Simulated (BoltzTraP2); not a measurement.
# WS₂: Seebeck coefficient across the gap

Tungstenite (WS₂) in the trigonal space group R3m, a = 3.131 Å and c = 17.899 Å. Bands from the unnamed code with r²SCAN, interpolated and summed by BoltzTraP2 with a constant relaxation time.

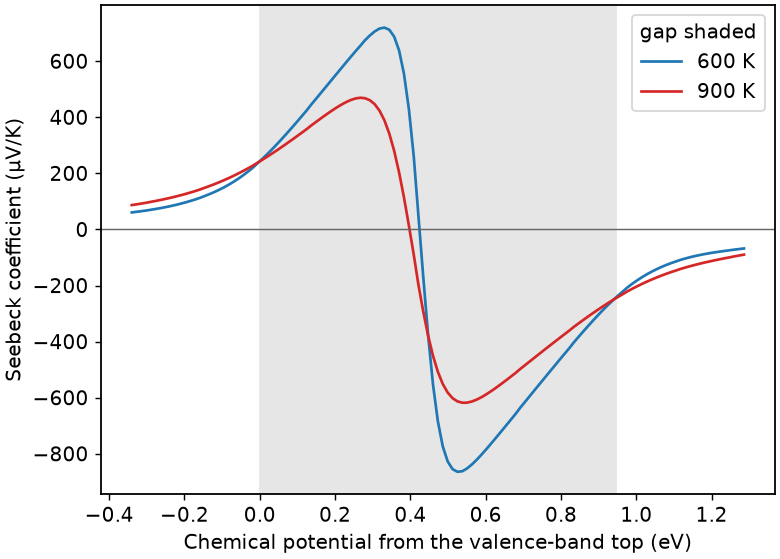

At 600 K S reaches 720 µV/K on the hole side of the gap and −864 µV/K on the electron side. It passes through zero at 0.42 eV, where the parts of holes and electrons cancel, close to the middle of the gap. The rule of Goldsmid and Sharp, E_g ≈ 2e|S|T at the largest |S|, gives 1.04 eV; the gap of these bands is 0.95 eV. r²SCAN tends to make gaps too small, and the peaks with them. The bands have no spin–orbit coupling, which in a crystal with W shifts and splits the band edges somewhat. WS₂ usually takes another structure.

Unless a measurement is named, the values are calculated.

Measured cost of this study's runs, whether or not they are used above (r2SCAN+D4, WS2, 3 atoms), all on 2 threads of AMD EPYC 9R45 (Zen 5), shared host:

| program | run | k-mesh | cutoff | dense mesh | wall time |
| --- | --- | --- | --- | --- | --- |
| unnamed code | SCF | 12×12×12 | 500 eV | – | 7.1 s |
| unnamed code | SCF, dense-mesh levels and bands, from a saved state | 12×12×12 | 500 eV | 18×18×18 | 16 s |
| BoltzTraP2 | BoltzTraP2 interpolation and integration | – | – | 18×18×18 | 4.1 s |
